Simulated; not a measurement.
**MnH2O2: varying the input**

Aim: change settings of a sound input for MnH2O2 at random, sound and unsound, see how each run ends, and step back from each failure until it runs.

Computed with an electronic-structure code (DFT PBE, scalar-relativistic, plane waves, PAW for the reference; the trials change it, as their inputs show, unless a step's input says otherwise).

### 1 Starting point

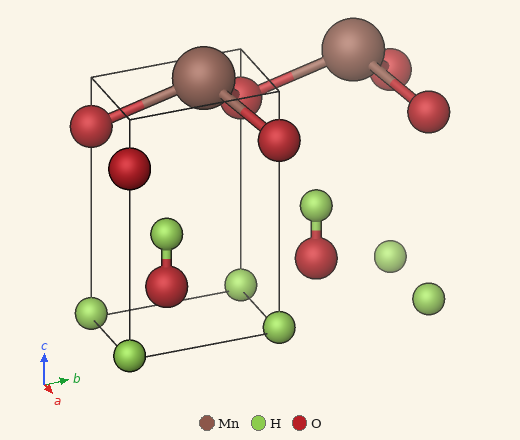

Start, viewed slightly off an axis; manganese brown, hydrogen green, oxygen red. 1×2×1 cells are drawn. Atoms on the faces are drawn again on the opposite ones.

As a file:

```cif
data_structure
_symmetry_space_group_name_H-M 'P3m1'
_symmetry_Int_Tables_number 156
_cell_length_a 3.6068
_cell_length_b 3.6068
_cell_length_c 4.4675
_cell_angle_alpha 90.000
_cell_angle_beta 90.000
_cell_angle_gamma 120.000
_cell_volume 50.33
loop_
_atom_site_label
_atom_site_type_symbol
_atom_site_symmetry_multiplicity
_atom_site_Wyckoff_symbol
_atom_site_fract_x
_atom_site_fract_y
_atom_site_fract_z
_atom_site_occupancy
Mn1 Mn 1 b 0.33333 0.66667 0.97724 1
H1 H 1 a 0.00000 0.00000 0.01704 1
H2 H 1 c 0.66667 0.33333 0.42546 1
O1 O 1 a 0.00000 0.00000 0.79579 1
O2 O 1 c 0.66667 0.33333 0.20694 1
```

The structure comes from the Materials Project (structure only); it is used as listed.

### 2 The reference run

Input file input.yaml:

```yaml
crystal:
  lattice:
    - [3.6067629179, 0.0, 0.0]
    - [-1.803381459, 3.1235483124, 0.0]
    - [0.0, 0.0, 4.467537]
  atoms:
    - { symbol: Mn, position: [0.33333333, 0.66666667, 0.977243], spin: 4.0 }
    - { symbol: H, position: [0.0, 0.0, 0.017037] }
    - { symbol: H, position: [0.66666667, 0.33333333, 0.425462] }
    - { symbol: O, position: [0.0, 0.0, 0.795794] }
    - { symbol: O, position: [0.66666667, 0.33333333, 0.206939] }
basis:
  ecutwfc: 420
kpoints:
  mp_grid: { grid: [6, 6, 4] }
hamiltonian:
  xc: pbe
scf:
  occupations: { method: gaussian, width: 0.1 }
  lower_state_search: "off"
output:
  forces: true
  stress: true
  eigenvalues: true
  populations: true
magnetization:
  spin_polarized: true
```

Run with:

```
$ dft run input.yaml --threads 1 --pin off --max-ram 1331MiB --backend cpu --events-out ev --progress --plain --runs-dir out
```

What it wrote, shortened:

```text
Warning: RAYON_NUM_THREADS=1 ignored (pool sized by the plan → 1); use --threads N
[...]
Pseudopotentials: kind: paw
Pseudopotential: Mn, paw, valence charge 15, recommended cutoff 420 eV (normal), Mn.paw
Pseudopotential: H, paw, valence charge 1, recommended cutoff 420 eV (normal), H.paw
Pseudopotential: O, paw, valence charge 6, recommended cutoff 420 eV (normal), O.paw
Functional definition: PBE
[...]
Crystal: 5 atoms, lattice volume = 50.331 Å³
Basis set: ecut = 420 eV, 987 PW (Γ), exchange–correlation on 50×50×60 points (8 copies of the dense FFT grid, shifted against one another)
Bands: 22, of which v1, the nominal top of the filled ones, is band 15 counted from 1 (14 counted from 0)
Symmetry: 6 space group operations
Space group: P3m1 (ITA 156), of the structure as read, at distance tolerance 3.7e-5 Å
Magnetic group: BNS 156.49 (UNI 1279), of the structure as read, at distance tolerance 3.7e-5 Å
k-points: 24 of 144 (time reversal used)
[...]
Starting moments: Σ|m| = 4 μB on 1 of 5 sites
[...]
SCF iter   1: F=—  HF=-5075.420778 eV  |F-HF|=—  |Δ(HF+E_count)|=         —  Δρ=4.39e-1 (↑1.73e-1 ↓4.39e-1)  dr2=1.92e2  dr2_m=1.07e1  M=0.677 μB ∫|m|=0.897 μB  β_m=0.30  ethr=3.10e-3  ⟨swp⟩=5.5  Hψ=4470  notcnv=0
[...]
spin=Collinear: Kerker preconditioning applied to the charge; magnetization (m = ρ↑ − ρ↓) channel mixes plain (no charge-response kernel on spin).
[...]
SCF converged after 15 iterations
Magnetization: 5.0000 μB (17.0000 up, 12.0000 down)
Absolute magnetization: 5.0021 μB (∫|ρ↑−ρ↓|, with the PAW one-centre terms)
Spin contamination: 0.0055 ħ² per cell (⟨S²⟩ above its minimum at these occupations)
Per-site moments (μB) at R_I (Å): [(4.092304728882217, 0.8621005646753155), (0.0006539618804387256, 0.40771965650253755), (0.0024534048084764617, 0.40270707998853755), (0.05093213581197322, 0.40771965650253755), (0.04027740245034752, 0.40270707998853755)]
Free energy (F): -5064.975890 eV
[...]
E sigma→0 (E₀):  -5064.975890 eV
Fermi energy:    6.090285 eV
[...]
--- Forces (eV/Å), atoms counted from 1 ---
  atom   1  Mn     0.00000000    -0.00000000    -0.05817165
  atom   2  H      0.00000000    -0.00000000     0.07257450
  atom   3  H     -0.00000000     0.00000000    -0.12350831
  atom   4  O      0.00000000     0.00000000     0.14746706
  atom   5  O     -0.00000000     0.00000000    -0.03863523
[...]
--- Stress (GPa, compression-positive) ---
       -1.289652       0.000000      -0.000000
       -0.000000      -1.289652       0.000000
       -0.000000       0.000000      -0.035569
  P = ⅓ Tr σ = -0.8716 GPa (-8.716 kbar)
--- Band table (eV; the first three rows and the last of 48) ---
[... band rows left out ...]
[...]
--- Löwdin populations: 5 sites ---
  site symbol       q [e]    m [muB]
     0     Mn     13.7040     4.7058
     1      H      0.6969     0.0006
     2      H      0.6193     0.0043
     3      O      6.8755     0.1490
     4      O      6.8984     0.1158
  spilling = 0.007102 (of n_electrons = 29.000000)
```

Run time: 19 s. Hardware: 1 thread of an x86-64 CPU, shared host; peak memory 0.36 GiB.

Site by site:

| atom | moment in the atom's sphere (μB) | Löwdin electrons |
| --- | --- | --- |
| Mn1 | 4.09 | 13.70 |
| H2 | 0.00 | 0.70 |
| H3 | 0.00 | 0.62 |
| O4 | 0.05 | 6.88 |
| O5 | 0.04 | 6.90 |

The Löwdin counts miss 0.21 of the 29 electrons, which the atomic orbitals do not span, so they are no charges.

Read-out: -1012.9952 eV/atom at zero smearing, pressure -0.87 GPa, largest force 0.147 eV/Å and a gap of 0.77 eV on the mesh. Site moments in spheres: Mn +4.09, O +0.05 μB; cell moment 5.00 μB.

These settings were drawn at random to show what each does; none of the numbers is a converged property of the crystal. Energies are extrapolated to zero smearing. Many trials also carry a cap on SCF cycles, which stays when other changes are undone.

### 3 Trial 1

Input file input.yaml:

```yaml
crystal:
  lattice:
    - [3.6067629179, 0.0, 0.0]
    - [-1.803381459, 3.1235483124, 0.0]
    - [0.0, 0.0, 4.467537]
  atoms:
    - { symbol: Mn, position: [0.3333333333, 0.6666666667, 0.977243], spin: 4.5 }
    - { symbol: H, position: [0.0, 0.0, 0.017037] }
    - { symbol: H, position: [0.6666666667, 0.3333333333, 0.425462] }
    - { symbol: O, position: [0.0, 0.0, 0.795794] }
    - { symbol: O, position: [0.6666666667, 0.3333333333, 0.206939] }
total_charge: -2
basis:
  ecutwfc: 420
kpoints:
  mp_grid: { grid: [3, 3, 2] }
hamiltonian:
  xc: gga
scf:
  occupations: { method: gaussian, width: 0.1 }
  lower_state_search: standard
  max_iter: 96
output:
  forces: true
  stress: true
  eigenvalues: true
  populations: true
magnetization:
  spin_polarized: true
```

Run with:

```
$ dft run input.yaml --threads 1 --pin off --max-ram 1331MiB --backend cpu --events-out ev --progress --plain --runs-dir out
```

What it wrote:

```text
Error: YAML parse error: error: line 18 column 7: hamiltonian.xc: unknown variant `gga`, expected one of `lda`, `lda-pw`, `pw92`, `pbe`, `pbesol`, `rpbe`, `revpbe`, `blyp`, `pbe0`, `revpbe0`, `b3lyp`, `b3lyp5`, `hse06`, `wpbeh`, `hiss`, `lc_wpbe`, `cam_b3lyp`, `hf`, `r2scan`, `r2scanh`, `r2scan0`, `r2scan50`
  --> <input>:18:7
   |
16 |   mp_grid: { grid: [3, 3, 2] }
17 | hamiltonian:
18 |   xc: gga
   |       ^ hamiltonian.xc: unknown variant `gga`, expected one of `lda`, `lda-pw`, `pw92`, `pbe`, `pbesol`, `rpbe`, `revpbe`, `blyp`, `pbe0`, `revpbe0`, `b3lyp`, `b3lyp5`, `hse06`, `wpbeh`, `hiss`, `lc_wpbe`, `cam_b3lyp`, `hf`, `r2scan`, `r2scanh`, `r2scan0`, `r2scan50`
19 | scf:
20 |   occupations: { method: gaussian, width: 0.1 }
   |
```

Wall time 0.03 s (1 thread, shared host); peak memory 0.05 GiB.

The program refuses the input.

### 4 Trial 1, with the functional set back

Changes to input.yaml since step 3:

```diff
@@ -17,3 +17,3 @@
 hamiltonian:
-  xc: gga
+  xc: pbe
 scf:
```

Run with:

```
$ dft run input.yaml --threads 1 --pin off --max-ram 1331MiB --backend cpu --events-out ev --progress --plain --runs-dir out
```

What it wrote, shortened:

```text
[...]
at 4 of the mixer's solves, the last at iteration 22, it left a direction of its history that read negative out of its fit and stepped the other way along it
SCF converged after 26 iterations
Magnetization: 3.3186 μB (17.1593 up, 13.8407 down)
Absolute magnetization: 3.7951 μB (∫|ρ↑−ρ↓|, with the PAW one-centre terms)
Spin contamination: 0.2722 ħ² per cell (⟨S²⟩ above its minimum at these occupations)
Per-site moments (μB) at R_I (Å): [(3.0627263879375386, 0.8621005646753154), (-0.0041217541583780295, 0.40771965650253755), (-0.0015432534858958527, 0.40270707998853755), (0.01069365571019593, 0.40771965650253755), (0.006929178959617946, 0.40270707998853755)]
Free energy (F): -5048.774756 eV
[...]
E sigma→0 (E₀):  -5048.763516 eV
Entropy (-TS):   -0.022479 eV (-4.496 meV/atom)
Fermi energy:    8.680911 eV
[...]
--- Forces (eV/Å), atoms counted from 1 ---
  atom   1  Mn    -0.00000000    -0.00000000    -0.29046009
  atom   2  H      0.00000000    -0.00000000     0.80215961
  atom   3  H      0.00000000    -0.00000000     0.53021882
  atom   4  O     -0.00000000     0.00000000    -0.57407209
  atom   5  O     -0.00000000     0.00000000    -0.46786240
[...]
--- Stress (GPa, compression-positive) ---
       -0.777620       0.000000      -0.000000
        0.000000      -0.777620       0.000000
       -0.000000       0.000000      -6.351902
  P = ⅓ Tr σ = -2.6357 GPa (-26.357 kbar)
--- Band table (eV; the first three rows and the last of 12) ---
[... band rows left out ...]
[...]
--- Löwdin populations: 5 sites ---
  site symbol       q [e]    m [muB]
     0     Mn     14.8231     3.4615
     1      H      0.7803    -0.0324
     2      H      0.8373    -0.0702
     3      O      7.0171     0.0565
     4      O      7.0248     0.0264
  spilling = 0.016690 (of n_electrons = 31.000000)
```

It took 12 s on 1 thread of an x86-64 CPU, shared host; peak memory 0.33 GiB.

The run converges in 26 SCF iterations on 6 irreducible k-points: pressure -2.64 GPa (with the neutralising background of the charged cell), largest force 0.802 eV/Å, no gap on the mesh, cell moment 3.32 μB.

### 5 Trial 2

Input file input.yaml:

```yaml
crystal:
  lattice:
    - [2.6574856396, 0.0, 0.0]
    - [-1.3287428198, 2.301450074, 0.0]
    - [0.0, 0.0, 3.2917094059]
  atoms:
    - { symbol: Mn, position: [0.3333333333, 0.6666666667, 0.977243], spin: 4.5 }
    - { symbol: H, position: [0.0, 0.0, 0.017037] }
    - { symbol: H, position: [0.6666666667, 0.3333333333, 0.425462] }
    - { symbol: O, position: [0.0, 0.0, 0.795794] }
    - { symbol: O, position: [0.6666666667, 0.3333333333, 0.206939] }
basis:
  ecutwfc: 160
  precision: f64
kpoints:
  mp_grid: { grid: [3, 3, 2] }
hamiltonian:
  xc: pbe
  pseudopotentials: { kind: nc }
scf:
  occupations: { method: gaussian, width: 0.1 }
  lower_state_search: "off"
  max_iter: 77
output:
  forces: true
  stress: true
  eigenvalues: true
  populations: true
magnetization:
  spin_polarized: true
```

Run with:

```
$ dft run input.yaml --threads 1 --pin off --max-ram 1331MiB --backend cpu --events-out ev --progress --plain --runs-dir out
```

What it wrote, shortened:

```text
Warning: basis.ecutwfc = 160 eV is below the records' recommended 1306.14654 eV, and the density's cutoff is lower with it unless basis.ecutrho_ratio is high enough to keep the records' density cutoff: compare with a run at a higher cutoff
Warning: RAYON_NUM_THREADS=1 ignored (pool sized by the plan → 1); use --threads N
[...]
Pseudopotentials: kind: nc
Pseudopotential: Mn, nc, valence charge 15, recommended cutoff 1306.14654 eV (normal), Mn.nc.paw
Pseudopotential: H, nc, valence charge 1, recommended cutoff 979.609905 eV (normal), H.nc.paw
Pseudopotential: O, nc, valence charge 6, recommended cutoff 1240 eV (normal), O.nc.paw
Functional definition: PBE
[...]
Crystal: 5 atoms, lattice volume = 20.132 Å³
Basis set: ecut = 160 eV, 97 PW (Γ), exchange–correlation on 24×24×30 points (8 copies of the dense FFT grid, shifted against one another)
Bands: 22, of which v1, the nominal top of the filled ones, is band 15 counted from 1 (14 counted from 0)
Symmetry: 6 space group operations
Space group: P3m1 (ITA 156), of the structure as read, at distance tolerance 2.7e-5 Å
[...]
WARN: the starting moments were not kept: the SCF closed with an absolute magnetisation of 1.6e-6 μB, where they sum to 4.5 μB in size (1 site). That is at most 0.1 of that sum. Measured as dr2_m measures the in/out step, that magnetisation stands 8.1e-13 eV from none, at or under the [...]
Per-site moments (μB) at R_I (Å): [(1.7220778124816768e-8, 0.6352011270485979), (-1.2512707210913259e-8, 0.3004104114369327), (5.510661701270736e-10, 0.2967171134835129), (-2.1395125691541415e-9, 0.3004104114369327), (1.080742263515257e-8, 0.2967171134835129)]
Free energy (F): -3529.355054 eV
[...]
E sigma→0 (E₀):  -3529.354939 eV
Entropy (-TS):   -0.000230 eV (-0.046 meV/atom)
Fermi energy:    31.322505 eV
[...]
--- Forces (eV/Å), atoms counted from 1 ---
  atom   1  Mn    -0.00000000    -0.00000000    -6.04505707
  atom   2  H      0.00000000    -0.00000000    57.28948383
  atom   3  H      0.00000000     0.00000000    64.06472611
  atom   4  O     -0.00000000     0.00000000   -75.58723478
  atom   5  O     -0.00000000    -0.00000000   -39.73496441
[...]
--- Stress (GPa, compression-positive) ---
      561.004154       0.000000       0.000000
        0.000000     561.004154      -0.000000
        0.000000      -0.000000     963.433025
  P = ⅓ Tr σ = 695.1471 GPa (6951.471 kbar)
--- Band table (eV; the first three rows and the last of 12) ---
[... band rows left out ...]
[...]
--- Löwdin populations: 5 sites ---
  site symbol       q [e]    m [muB]
     0     Mn     13.9267     0.0000
     1      H      0.7216    -0.0000
     2      H      0.7339     0.0000
     3      O      6.3175    -0.0000
     4      O      6.3384     0.0000
  spilling = 0.033165 (of n_electrons = 29.000000)
```

It took 1.5 s on 1 thread of an x86-64 CPU, shared host; peak memory 0.22 GiB.

The run converges in 21 SCF iterations on 6 irreducible k-points: pressure 695 GPa, largest force 75.587 eV/Å, no gap on the mesh, cell moment 0.00 μB. It warns that the cutoff lies under the recommended one; that the count of filled bands differs between k-points; that the starting moments were lost.

### 6 Trial 3

Input file input.yaml:

```yaml
crystal:
  lattice:
    - [3.6067629179, 0.0, 0.0]
    - [-1.803381459, 3.1235483124, 0.0]
    - [0.0, 0.0, 4.467537]
  atoms:
    - { symbol: Mn, position: [0.6803333333, 1.5746666667, 1.757243], spin: -5.0 }
    - { symbol: H, position: [0.347, 0.908, 0.797037] }
    - { symbol: H, position: [1.0136666667, 1.2413333333, 1.205462] }
    - { symbol: O, position: [0.347, 0.908, 1.575794] }
    - { symbol: O, position: [1.0136666667, 1.2413333333, 0.986939] }
basis:
  ecutwfc: 420
kpoints:
  mp_grid: { kspacing: 1.2 }
hamiltonian:
  xc: pbesol
  dispersion: d3bj
scf:
  occupations: { method: fermi_dirac, width: "0.02 Ry" }
  lower_state_search: "off"
  mixing: { algorithm: anderson, ndim: 3, preconditioner: ldos }
  initial_density: { chi_scale: 0, normalization: atom }
  max_iter: 92
output:
  forces: true
  stress: true
  eigenvalues: true
  populations: true
magnetization:
  spin_polarized: false
```

Run with:

```
$ dft run input.yaml --threads 1 --pin off --max-ram 1331MiB --backend cpu --events-out ev --progress --plain --runs-dir out
```

What it wrote:

```text
Error: inconsistent input (magnetization.spin_polarized): false but per-atom `spin:`, `per_species`, `initial_magnetization`, `magnetic_field`, or `spin_locking` is set
```

It took 0.03 s on 1 thread, shared host; peak memory 0.05 GiB.

The program refuses the input.

(Continued in part 2 of 2.)
